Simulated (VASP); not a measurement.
# TlInTe₂: zone-centre modes as displacements

TlInTe₂, tetragonal, space group I4/mcm (No. 140), a = 8.711 Å and c = 7.315 Å. Drawn is one of the zone-centre modes. The arrows give direction and relative size of each atom's displacement. Modes computed with PBE in VASP (4 × 4 × 4 k-points), at the computed lattice constants.

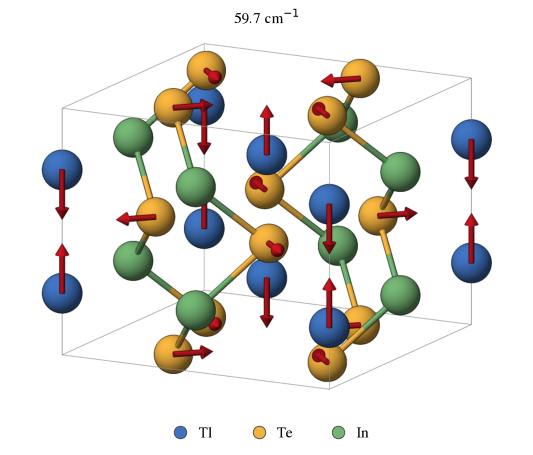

The mode at 59.7 cm⁻¹: only Tl and Te atoms move.

Cost of the run (VASP, finite displacements, PBE, TlInTe2, 8 atoms, k-mesh 4×4×4, cutoff 450 eV): 8.8 min of wall time on 8 MPI ranks of Intel Xeon Platinum 8124M at 3.00GHz (Skylake/Cascade Lake), shared host.
